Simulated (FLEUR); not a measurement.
# Energy mapping worked by hand: GdTe

Can a spin model with one coupling foretell the energy of a further order of GdTe?

Method: LDA (VWN) with U = 4.02 eV, J = 0.7 eV on Gd f; all-electron FLAPW, Dirac cores, scalar-relativistic bands, in FLEUR MaX-R8.1.

## Step 1: The starting structure

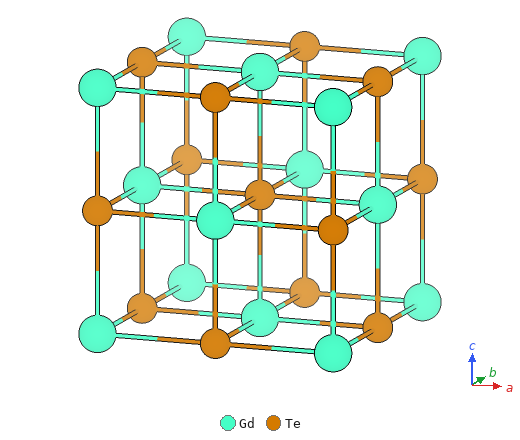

Start, viewed slightly off an axis; gadolinium teal, tellurium orange. This picture shows the conventional cell, with its axes. Some periodic images of atoms are drawn too.

Coordinates:

```xyz
2
Lattice="0.0000 3.1129 3.1129 3.1129 0.0000 3.1129 3.1129 3.1129 0.0000" Properties=species:S:1:pos:R:3 pbc="T T T"
Gd    0.0000    0.0000    0.0000
Te    3.1129    3.1129    3.1129
```

The cell comes from a database of computed structures and need not be the stable phase.

## Step 2: The parallel order

All energies count from this run. The U counters the self-interaction that shrinks the moments of a localised shell.

The file n_mmp_mat seeds the f occupations with whole cubic orbitals by Hund's first rule, so that the U acts from the first pass. inpgen writes inp.xml from crystal.txt; cutoffs, mixing, functional, smearing and local orbitals are then set in the file. The k list default-1 (kpts.xml, not shown) is a Γ-centred 6×6×6 mesh; where the ranks do not divide the number of points, some are split in two of half the weight.

The input, inp.xml:

```
<?xml version="1.0" encoding="UTF-8" standalone="no"?>
<fleurInput fleurInputVersion="0.39">
   <comment>
      GdTe
   </comment>
   <calculationSetup>
      <cutoffs Kmax="3.6" Gmax="10.8" GmaxXC="10.8" numbands="0"/>
      <scfLoop itmax="130" minDistance="0.0001" maxIterBroyd="15" imix="Anderson" alpha="0.05" precondParam="0.0" spinf="2.0" sdNocoIR="T"/>
      <coreElectrons ctail="T" frcor="F" kcrel="0" coretail_lmax="0"/>
      <xcFunctional name="vwn" relativisticCorrections="F"/>
      <magnetism jspins="2"/>
      <soc l_soc="F" theta="0.0" phi="0.0" spav="F"/>
      <expertModes spex="0" secvar="F"/>
      <geometryOptimization l_f="F" forcealpha="1.0" forcemix="BFGS" epsdisp="0.00001" epsforce="0.00001"/>
      <ldaU l_linMix="F" mixParam="0.05" spinf="1.0"/>
   </calculationSetup>
   <cell>
      <bzIntegration valenceElectrons="34.0" mode="hist" fermiSmearingEnergy="0.00293995">
         <kPointListSelection listName="default-1"/>
         <xi:include xmlns:xi="http://www.w3.org/2001/XInclude" href="kpts.xml"> </xi:include>
      </bzIntegration>
      <xi:include xmlns:xi="http://www.w3.org/2001/XInclude" href="sym.xml"> </xi:include>
      <bulkLattice scale="1.0">
         <bravaisMatrix>
            <row-1>    0.0000000000000000     5.8825827481224611     5.8825827481224611</row-1>
            <row-2>    5.8825827481224611     0.0000000000000000     5.8825827481224611</row-2>
            <row-3>    5.8825827481224611     5.8825827481224611     0.0000000000000000</row-3>
         </bravaisMatrix>
      </bulkLattice>
   </cell>
   <atomSpecies>
      <species name="Gadolinium7.000" element="Gd" atomicNumber="64">
         <mtSphere radius="2.8" gridPoints="925" logIncrement="0.014"/>
         <atomicCutoffs lmax="10" lnonsphr="8"/>
         <electronConfig flipSpins="F">
            <coreConfig>(1s1/2) (2s1/2) (2p1/2) (2p3/2) (3s1/2) (3p1/2) (3p3/2) (4s1/2) (3d3/2) (3d5/2) (4p1/2) (4p3/2) (4d3/2) (4d5/2)</coreConfig>
            <valenceConfig>(5s1/2) (5p1/2) (5p3/2) (6s1/2) (4f5/2) (4f7/2) (5d3/2) (5d5/2)</valenceConfig>
            <stateOccupation state="(4f5/2)" spinUp="2.5" spinDown="0.5"/>
            <stateOccupation state="(4f7/2)" spinUp="4.0" spinDown="0.0"/>
            <stateOccupation state="(5d3/2)" spinUp="0.4" spinDown="0.0"/>
            <stateOccupation state="(5d5/2)" spinUp="0.6" spinDown="0.0"/>
         </electronConfig>
         <energyParameters s="6" p="6" d="5" f="4"/>
         <ldaU l="3" U="4.02" J="0.7" l_amf="F"/>
         <lo type="SCLO" l="0" n="5" eDeriv="0"/>
         <lo type="SCLO" l="1" n="5" eDeriv="0"/>
      </species>
      <species name="Tellurium (Te)" element="Te" atomicNumber="52">
         <mtSphere radius="2.8" gridPoints="925" logIncrement="0.014"/>
         <atomicCutoffs lmax="10" lnonsphr="8"/>
         <electronConfig flipSpins="F">
            <coreConfig>(1s1/2) (2s1/2) (2p1/2) (2p3/2) (3s1/2) (3p1/2) (3p3/2) (4s1/2) (3d3/2) (3d5/2) (4p1/2) (4p3/2)</coreConfig>
            <valenceConfig>(5s1/2) (4d3/2) (4d5/2) (5p1/2) (5p3/2)</valenceConfig>
            <stateOccupation state="(5p1/2)" spinUp="0.666667" spinDown="0.666667"/>
            <stateOccupation state="(5p3/2)" spinUp="1.333333" spinDown="1.333333"/>
         </electronConfig>
         <energyParameters s="5" p="5" d="5" f="4"/>
         <lo type="SCLO" l="2" n="4" eDeriv="0"/>
      </species>
   </atomSpecies>
   <atomGroups>
      <atomGroup species="Gadolinium7.000">
         <relPos label="                   1">.0000000000 .0000000000 .0000000000</relPos>
         <force calculate="T" relaxXYZ="TTT"/>
      </atomGroup>
      <atomGroup species="Tellurium (Te)">
         <relPos label="                   2">1.000/2.000 1.000/2.000 1.000/2.000</relPos>
         <force calculate="T" relaxXYZ="TTT"/>
      </atomGroup>
   </atomGroups>
   <output dos="F" band="F" slice="F">
      <bandDOS minEnergy="-.5*Htr" maxEnergy="0.5*Htr" sigma="0.015" storeEVData="T"/>
      <plotting iplot="0" polar="F">
         <plot TwoD="T" vec1="  1.0  0.0  0.0" vec2="  0.0  1.0  0.0" vec3="  0.0  0.0  1.0" zero="  0.0  0.0  0.0" file="plot"/>
      </plotting>
      <moessbauerParams electricFieldGradient="F" isomerShift="F" coreHyperfine="F" valenceHyperfine="F"/>
   </output>
</fleurInput>
```

The input, crystal.txt:

```
GdTe
&input film=F cartesian=F /
0.00000000000  3.11292873160  3.11292873160
3.11292873160  0.00000000000  3.11292873160
3.11292873160  3.11292873160  0.00000000000
1.8897261246
1.0 1.0 1.0

2
64 0.00000000000  0.00000000000  0.00000000000 : 7.000
52 0.50000000000  0.50000000000  0.50000000000

&kpt div1=6 div2=6 div3=6 gamma=T /
```

On the command line:

```
> OMP_NUM_THREADS=1 inpgen -f crystal.txt > inpgen.log  # inp.xml is then edited as shown
> OMP_NUM_THREADS=1 mpirun -n 4 fleur_MPI > fleur.log
```

Log:

```text
Welcome to FLEUR        (www.flapw.de)
      MaX-Release 8.1          (www.max-centre.eu)

 ========== k-point set info ==========
 Selected k-point list: default-1
 k-point list type: mesh
 6 x 6 x 6
 Number of k points: 16

 [... set-up left out ...]
 Iteration:     1   Distance:      17.94793621 me/bohr^3
 Iteration:     2   Distance:      17.16670256 me/bohr^3
 Iteration:     3   Distance:       2.03822239 me/bohr^3
 Iteration:     4   Distance:       1.56524702 me/bohr^3
 Iteration:     5   Distance:       0.63581653 me/bohr^3
[...]
[... left out ...]
            <freeEnergy value="-18064.4433817512"/>
            <extrapolationTo0K value="-18064.4428817375"/>
         </totalEnergy>
         [... left out ...]
         <ldaUDensityMatrixConvergence>
            <distance spin="1" distance="0.000000"/>
            <distance spin="2" distance="0.000001"/>
         </ldaUDensityMatrixConvergence>
         <densityConvergence units="me/bohr^3">
            <chargeDensity spin="1" distance="0.0000281355"/>
            <chargeDensity spin="2" distance="0.0000237337"/>
            <overallChargeDensity distance="0.0000475434"/>
            <spinDensity distance="0.0000211993"/>
         </densityConvergence>
      </iteration>
```

The job ended after 11 s (4 MPI ranks of Arm Neoverse V2, shared host; peak memory 0.22 GiB).

Spin moment in the muffin-tin sphere by atom:

```
atom  spin moment in the muffin-tin sphere (μB)
 Gd1                                       7.06
 Te2                                      -0.03
```

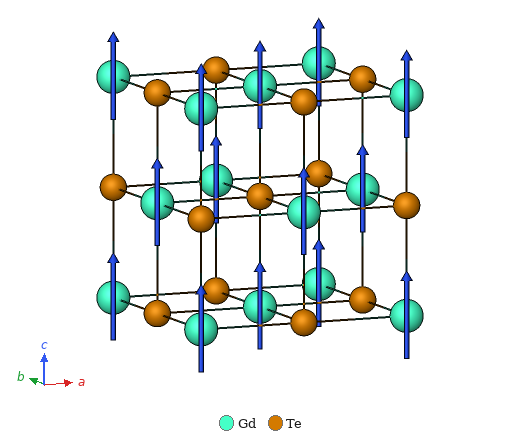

Spin moment in the muffin-tin sphere as arrows, the longest 7.06 μB. Up and down stand for the sign. Arrows give size and sign along the axis of quantisation, drawn up and down the page. Some periodic images of atoms are drawn too.

This step gave:

- free energy: -491558.5462 eV
- program's band gap on this mesh (in a metal only a level spacing): 0 eV
- magnetization: 7.125 μB
- final state: ferromagnetic

After 18 cycles the largest moment stands at 7.06 μB.

## Step 3: The orders used for the fit

The other orders were run with the same settings, on meshes that hold the same points. Free energies are divided by the number of Gd atoms; q is in fractions of the reciprocal vectors of the first run's cell.

```
            order  atoms   mesh  free energy (eV)     eV per Gd  largest moment (μB)
              F +      2  6×6×6      -491558.5462  -491558.5462                 7.06
AF q=(0,0,1/2) +-      4  6×6×3      -983117.1514  -491558.5757                 7.13
```

## Step 4: Counting neighbours

With E = −Σ J e_i·e_j over ordered pairs of unit vectors, turning a neighbour from parallel to opposed costs 2J a Gd atom. So an order lies 2 Σ n J over the parallel one, n being the opposed neighbours in each shell.

| shell | distance (Å) | neighbours | opposed in AF q=(0,0,1/2) +- | opposed in AF q=(0,1/2,1/2) +- |
| --- | --- | --- | --- | --- |
| J1 | 4.40 | 12 | 6 | 8 |
| J2 | 6.23 | 6 | 6 | 0 |

Only J1 is kept.

## Step 5: Solving

```
2 × 6 × J1 = -29.5 meV    (AF q=(0,0,1/2) +-)
J1 = -2.46 meV
```

## Step 6: The test

The couplings now give the orders that were left out:

```
2 × 8 × (-2.46) = -39.4 meV    (AF q=(0,1/2,1/2) +-)
```

The runs themselves:

```csv
order,atoms,mesh,free energy (eV),eV per Gd,largest moment (μB),over the parallel order (meV),foretold (meV)
"AF q=(0,1/2,1/2) +-",4,6×3×6,-983117.1050,-491558.5525,7.06,-6.3,-39.4
```

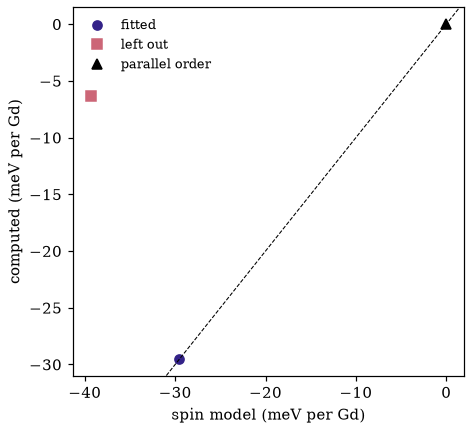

Computed energies of the orders against the model; the dashed line marks agreement.

## Step 7: One more shell

One try is to add the next shell, though changing moments can also cause the miss. Both differences then fix both couplings, and no order is left for a test.

```
2 × 6 × J1 + 2 × 6 × J2 = -29.5 meV    (AF q=(0,0,1/2) +-)
2 × 8 × J1 = -6.3 meV    (AF q=(0,1/2,1/2) +-)
J1 = -0.39 meV
J2 = -2.06 meV
```

## Step 8: Results

| Property | Result |
| --- | --- |
| effective coupling of the reversed pairs, counted on J1 (Gd–Gd at 4.40 Å) | -2.46 meV |
| largest miss on the orders left out | 33 meV |
| J1 with two shells | -0.39 meV |
| J2 with two shells | -2.06 meV |

**Reading.** The model misses the order left out by 33 meV, 112 % of the largest distance from the parallel order, so it fails: these couplings alone don't describe the crystal. With the next shell added the couplings are J1 = -0.39 and J2 = -2.06 meV, untested. The largest moments of the orders differ by 0.96 % of the greatest. One difference fixes one number: it sums all reversed shells and need not be the coupling of the nearest one, even in sign. The f shell is half filled, so the spin-only picture is fair.

[Logs and program files are shortened in this print: banners, set-up blocks, solver, clock and traceback lines can be left out without a mark of their own.]

[Logs are printed without paths, hosts, clocks, repeated set-up lines and the standing remarks that a program may print on its own settings, such as how far it seeks lower states.]

[Hosts, paths, dates, database ids (printed as entryN), source tags and the programs' standing remarks are cut or masked in the printed files.]

[Where a cell is said to come from a database of computed structures, the database is the Materials Project.]
